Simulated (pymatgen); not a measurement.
# Which form of Ni₂Ge?

Ni₂Ge is shown here in two structures: hexagonal P6₃/mmc with a = 3.980 Å and c = 5.024 Å, and orthorhombic Pnma with a = 5.096 Å, b = 3.788 Å and c = 7.179 Å; both cells were computed by DFT. Both patterns are computed, not measured: kinematic X-ray intensities for Cu Kα₁ radiation (1.5406 Å) from 10° to 55°, with B factors of 0.7 to 0.8 Å² and neutral spherical atoms. Lines under 0.5 % of the strongest are left out.

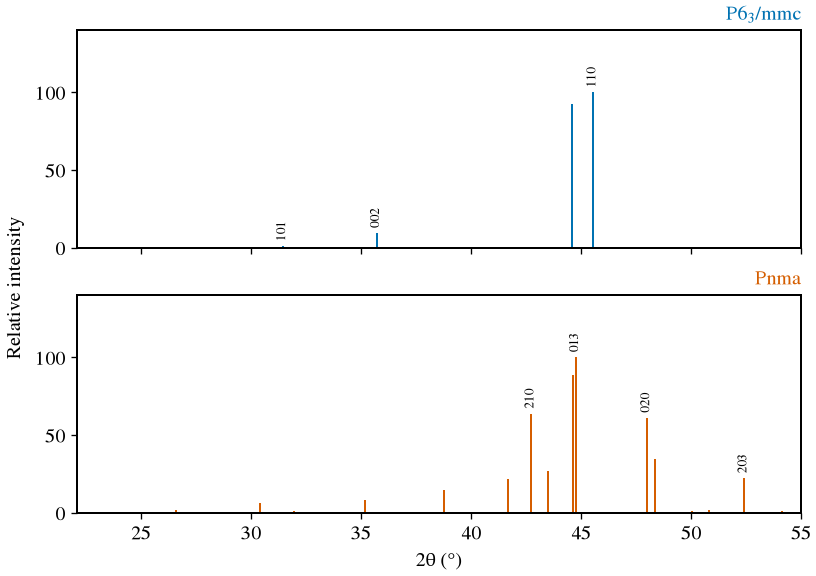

A line at 45.55° (100 %) points to P6₃/mmc: Pnma has none within 0.6° of it. A line at 42.73° (64 %) points to Pnma: P6₃/mmc has none within 0.6° of it. Both take about 11.5 Å³ an atom, so the density would hardly tell them apart. The simulation doesn't tell which of the two is stable.

Measured cost of the runs behind these results (pymatgen, X-ray powder pattern, Ni2Ge): 2 runs, 1.1 s each, on 1 thread of Arm Neoverse V2, shared host.
